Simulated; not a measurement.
# C3H9BO3: one molecule under many settings, part 2 of 2

Gaussian basis; the settings change from run to run. The steps go on from the part before.

### 6 r2SCANh/cc-pVTZ-DK

This run has atoms shaken by 0.08 Å, finite nuclei.

The input, in.yaml:

```yaml
crystal:
  periodic: [false, false, false]
  atoms:
    - {symbol: C, position_ang: [0.886301, 0.342337, 1.632420]}
    - {symbol: C, position_ang: [0.001080, -0.313277, 0.539715]}
    - {symbol: C, position_ang: [0.967039, -1.681123, -0.014390]}
    - {symbol: O, position_ang: [0.059378, 0.487369, -0.800993]}
    - {symbol: B, position_ang: [-1.074156, 0.740154, -1.142321]}
    - {symbol: O, position_ang: [-1.078711, 1.744846, -2.252075]}
    - {symbol: O, position_ang: [-2.234383, 0.531453, -0.703574]}
    - {symbol: H, position_ang: [0.894886, -0.330928, 2.346982]}
    - {symbol: H, position_ang: [1.910805, 0.641725, 1.182046]}
    - {symbol: H, position_ang: [0.330057, 1.367233, 1.910178]}
    - {symbol: H, position_ang: [-0.892479, -0.543306, 0.855166]}
    - {symbol: H, position_ang: [0.896985, -2.316524, 1.026749]}
    - {symbol: H, position_ang: [1.940524, -1.440941, -0.230871]}
    - {symbol: H, position_ang: [0.359238, -2.065651, -0.680868]}
    - {symbol: H, position_ang: [-0.168429, 1.959587, -2.537573]}
    - {symbol: H, position_ang: [-3.056516, 0.857590, -1.097554]}
basis:
  gaussian: {orbitals: cc-pVTZ-DK, nuclear_model: gaussian}
hamiltonian: {xc: {name: r2SCANh}}
```

Started as:

```sh
> dft run in.yaml --threads 4 --pin off --events-out ev --progress --plain --max-ram 11315MiB
```

What it wrote (excerpt; [...] marks lines left out):

```text
Functional definition: r2SCANh
  name "r2SCANh"
  cite "Bursch, Neugebauer, Ehlert & Grimme, J. Chem. Phys. 156, 134105 (2022) doi:10.1063/5.0086040"
  cite "Furness, Kaplan, Ning, Perdew & Sun, J. Phys. Chem. Lett. 11, 8208 (2020) doi:10.1021/acs.jpclett.0c02405"
  cite "Furness, Kaplan, Ning, Perdew & Sun, J. Phys. Chem. Lett. 11, 9248 (2020) doi:10.1021/acs.jpclett.0c03077"
  parent r2scan
[...]
1749 factors; their error is unknown
[...]
mean field -10079.38883052 eV, -370.4107074666 hartree, gradient 1.5e-5 eV, S^2 0.000000; 0 other end points of the search recorded, 0 dependent functions left out
reference -10079.38884337 eV, -370.4107079388 hartree; 28, 28 occupied and 308, 308 virtual orbitals, 1749 factors
Total energy: -10079.38884337 eV, -370.4107079388 hartree
Relativity: scalar
```

Run time: 3.9 s. Hardware: 4 threads of Intel Xeon 6975P-C, shared host; peak memory 0.86 GiB.

### 7 rPW86-PBE/def2-SVPD

Set apart from the defaults: charge -1, multiplicity 2, restricted open-shell orbitals.

The input, in.yaml:

```yaml
crystal:
  periodic: [false, false, false]
  atoms:
    - {symbol: C, position_ang: [0.860270, 0.360683, 1.611695]}
    - {symbol: C, position_ang: [0.161724, -0.371197, 0.486250]}
    - {symbol: C, position_ang: [0.877136, -1.643693, 0.087385]}
    - {symbol: O, position_ang: [0.113578, 0.491851, -0.649445]}
    - {symbol: B, position_ang: [-1.055817, 0.909568, -1.200727]}
    - {symbol: O, position_ang: [-1.026455, 1.738879, -2.291094]}
    - {symbol: O, position_ang: [-2.263810, 0.520591, -0.691800]}
    - {symbol: H, position_ang: [0.918616, -0.270376, 2.501449]}
    - {symbol: H, position_ang: [1.875827, 0.633915, 1.314326]}
    - {symbol: H, position_ang: [0.320261, 1.272811, 1.872724]}
    - {symbol: H, position_ang: [-0.862382, -0.610208, 0.789327]}
    - {symbol: H, position_ang: [0.935891, -2.331970, 0.933624]}
    - {symbol: H, position_ang: [1.893136, -1.419297, -0.247017]}
    - {symbol: H, position_ang: [0.349105, -2.144491, -0.726307]}
    - {symbol: H, position_ang: [-0.127275, 1.942705, -2.557173]}
    - {symbol: H, position_ang: [-2.992605, 0.897529, -1.189016]}
basis:
  gaussian: {orbitals: def2-SVPD}
total_charge: -1
magnetization: {spin_polarized: false, initial_magnetization: 1}
hamiltonian: {xc: {name: rPW86-PBE}}
```

Same command.

What it wrote:

```text
Functional definition: rPW86-PBE
  name "rPW86-PBE"
  cite "Murray, Lee & Langreth, J. Chem. Theory Comput. 5, 2754 (2009) doi:10.1021/ct900365q"
  cite "Perdew, Burke & Ernzerhof, Phys. Rev. Lett. 77, 3865 (1996) doi:10.1103/PhysRevLett.77.3865"
  parent pbe
  exchange = rpw86_x
  correlation = pbe_c
1797 factors; their error is unknown
mean field evaluation 1: about -10079.6407 eV, gradient 7.9e1 eV
mean field evaluation 2: about -10049.2271 eV, gradient 1.4e2 eV
mean field evaluation 4: about -10092.3124 eV, gradient 1.0e1 eV
mean field evaluation 8: about -10092.5874 eV, gradient 3.5e-1 eV
mean field evaluation 16: about -10092.4952 eV, gradient 9.9e-4 eV
mean field evaluation 32: about -10091.6972 eV, gradient 1.5e0 eV
mean field -10092.49524590 eV, -370.8923593479 hartree, gradient 6.8e-5 eV, S^2 0.750000; 4 other end points of the search recorded, 0 dependent functions left out
reference -10092.49538922 eV, -370.8923646149 hartree; 29, 28 occupied and 192, 193 virtual orbitals, 1797 factors
Total energy: -10092.49538922 eV, -370.8923646149 hartree
```

Wall time 12 s (4 threads of Intel Xeon 6975P-C, shared host).

### 8 r2SCAN0/cc-pVTZ-DK

This run has finite nuclei, D4 dispersion, relativity set to scalar, high accuracy, the search for lower states set to full.

Changes to in.yaml since step 7:

```diff
@@ -20,5 +20,5 @@
 basis:
-  gaussian: {orbitals: def2-SVPD}
-total_charge: -1
-magnetization: {spin_polarized: false, initial_magnetization: 1}
-hamiltonian: {xc: {name: rPW86-PBE}}
+  gaussian: {orbitals: cc-pVTZ-DK, nuclear_model: gaussian}
+hamiltonian: {xc: {name: r2SCAN0}, dispersion: d4, pseudopotentials: {relativity: scalar}}
+accuracy: high
+scf: {lower_state_search: full}
```

Launched as before.

What it wrote (excerpt; [...] marks lines left out):

```text
Functional definition: r2SCAN0
  name "r2SCAN0"
  cite "Bursch, Neugebauer, Ehlert & Grimme, J. Chem. Phys. 156, 134105 (2022) doi:10.1063/5.0086040"
  cite "Furness, Kaplan, Ning, Perdew & Sun, J. Phys. Chem. Lett. 11, 8208 (2020) doi:10.1021/acs.jpclett.0c02405"
  cite "Furness, Kaplan, Ning, Perdew & Sun, J. Phys. Chem. Lett. 11, 9248 (2020) doi:10.1021/acs.jpclett.0c03077"
  parent r2scan
[...]
6186 factors; integrals over basis functions are off by at most 1.7e-8 eV
[...]
mean field -10082.80136043 eV, -370.5361156275 hartree, gradient 3.0e-8 eV, S^2 0.000000; 0 other end points of the search recorded, 0 dependent functions left out
reference -10082.80136134 eV, -370.5361156609 hartree; 28, 28 occupied and 308, 308 virtual orbitals, 6186 factors
Total energy: -10082.89625274 eV, -370.5396028556 hartree
Relativity: scalar
```

Wall time 22 s (4 threads of Intel Xeon 6975P-C, shared host); peak memory 4 GiB.

### 9 revPBE/aug-cc-pVDZ

Set apart from the defaults: coordinates scaled by 1.05, density fitting with def2-universal-jkfit, a grid of angular degree 11, a point charge of 1.00 e beside it, relativity set to scalar.

The input, in.yaml:

```yaml
crystal:
  periodic: [false, false, false]
  atoms:
    - {symbol: C, position_ang: [0.903284, 0.378717, 1.692279]}
    - {symbol: C, position_ang: [0.169810, -0.389757, 0.510562]}
    - {symbol: C, position_ang: [0.920993, -1.725878, 0.091754]}
    - {symbol: O, position_ang: [0.119257, 0.516444, -0.681917]}
    - {symbol: B, position_ang: [-1.108608, 0.955046, -1.260764]}
    - {symbol: O, position_ang: [-1.077778, 1.825823, -2.405649]}
    - {symbol: O, position_ang: [-2.377000, 0.546620, -0.726391]}
    - {symbol: H, position_ang: [0.964546, -0.283895, 2.626522]}
    - {symbol: H, position_ang: [1.969618, 0.665611, 1.380043]}
    - {symbol: H, position_ang: [0.336274, 1.336452, 1.966361]}
    - {symbol: H, position_ang: [-0.905501, -0.640719, 0.828793]}
    - {symbol: H, position_ang: [0.982685, -2.448568, 0.980305]}
    - {symbol: H, position_ang: [1.987793, -1.490261, -0.259368]}
    - {symbol: H, position_ang: [0.366561, -2.251716, -0.762623]}
    - {symbol: H, position_ang: [-0.133638, 2.039840, -2.685032]}
    - {symbol: H, position_ang: [-3.142235, 0.942405, -1.248467]}
basis:
  gaussian: {orbitals: aug-cc-pVDZ, fitting: {mean_field: def2-universal-jkfit}, final_grid: {core_spheres: 5, valence_spheres: 4, degree: 11}, point_charges: [{charge: 1.00, position_ang: [5.438, 0.613, 0.853]}]}
hamiltonian: {xc: {name: revPBE}, pseudopotentials: {relativity: scalar}}
output: {forces: true}
```

Launched as before.

What it wrote (excerpt; [...] marks lines left out):

```text
Functional definition: revPBE
  name "revPBE"
  cite "Zhang & Yang, Phys. Rev. Lett. 80, 890 (1998) doi:10.1103/PhysRevLett.80.890"
  cite "Perdew, Burke & Ernzerhof, Phys. Rev. Lett. 77, 3865 (1996) doi:10.1103/PhysRevLett.77.3865"
[...]
693 factors; integrals over basis functions are off by at most 2.7e-1 eV
[...]
mean field -10082.74039939 eV, -370.5338753508 hartree, gradient 1.5e-5 eV, S^2 0.000000; 0 other end points of the search recorded, 0 dependent functions left out
[...]
reference -10082.74051029 eV, -370.5338794263 hartree; 28, 28 occupied and 214, 214 virtual orbitals, 693 factors
Total energy: -10082.74051029 eV, -370.5338794263 hartree
Relativity: scalar
Atom 0 at     0.903284     0.378717     1.692279 Å, force    -0.376609    -0.155436    -0.199180 eV/Å
Atom 1 at     0.169810    -0.389757     0.510562 Å, force    -0.117660    -0.174062     0.072541 eV/Å
[...]
Atom 6 at    -2.377000     0.546620    -0.726391 Å, force     0.426802     0.840209    -1.096532 eV/Å
Atom 7 at     0.964546    -0.283895     2.626522 Å, force    -0.002808     0.701221    -0.958353 eV/Å
Atom 8 at     1.969618     0.665611     1.380043 Å, force    -0.933264    -0.186877     0.254815 eV/Å
Atom 9 at     0.336274     1.336452     1.966361 Å, force     0.608306    -0.992085    -0.305515 eV/Å
Atom 10 at    -0.905501    -0.640719     0.828793 Å, force     1.154849     0.291336    -0.313451 eV/Å
Atom 11 at     0.982685    -2.448568     0.980305 Å, force    -0.016465     0.729576    -0.932592 eV/Å
Atom 12 at     1.987793    -1.490261    -0.259368 Å, force    -1.032476    -0.270614     0.258163 eV/Å
Atom 13 at     0.366561    -2.251716    -0.762623 Å, force     0.585335     0.575702     0.900193 eV/Å
Atom 14 at    -0.133638     2.039840    -2.685032 Å, force    -1.338057    -0.414934     0.521263 eV/Å
Atom 15 at    -3.142235     0.942405    -1.248467 Å, force     1.244450    -0.470848     0.614766 eV/Å
Dipole moment:    -0.288756    -0.093372     0.017218 e Å
```

Run time: 1.5 s. Hardware: 4 threads of Intel Xeon 6975P-C, shared host.

Largest force 1.685 eV/Å, dipole 1.46 D.

### 10 All runs side by side

```
              level  charge  multiplicity              geometry  functions  energy (eV)   time
    HSE06/6-31++G**       0             1               relaxed        187   -10068.579  8.5 s
     revPBE/pcseg-2      -1             2                scaled        336   -10084.159   13 s
 wB97X-V/def2-TZVPP       0             1                shaken        343   -10080.314    6 s
  wB97X/aug-cc-pVDZ       0             1  shaken, point charge        242   -10077.464   27 s
 r2SCANh/cc-pVTZ-DK       0             1                shaken        336   -10079.389  3.9 s
rPW86-PBE/def2-SVPD      -1             2               relaxed        221   -10092.495   12 s
 r2SCAN0/cc-pVTZ-DK       0             1               relaxed        336   -10082.896   22 s
 revPBE/aug-cc-pVDZ       0             1  scaled, point charge        242   -10082.741  1.5 s
```

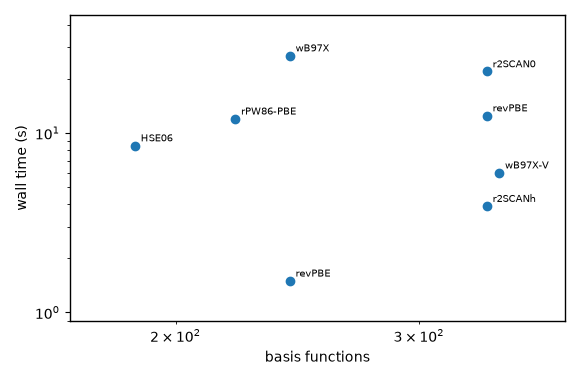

Wall time against the number of basis functions (shared host).

### 11 Results

The summary covers parts 1 to 2.

| quantity | value |
| --- | --- |
| runs | 8 |
| quickest | revPBE/aug-cc-pVDZ, 1.5 s |
| slowest | wB97X/aug-cc-pVDZ, 27 s |
| spread of total energies, same state and geometry | 14.3 eV |

What this shows: Run time spans a factor of 18, from revPBE/aug-cc-pVDZ to wB97X/aug-cc-pVDZ. The jobs differ in tasks and options as well as level. Total energies at one charge and spin differ by 14 eV between levels, so only differences within one level mean anything. At the PBE0-D4/def2-TZVP geometry and in the same state, the sound runs without point charges leave forces up to 0.14 eV/Å (HSE06/6-31++G**).
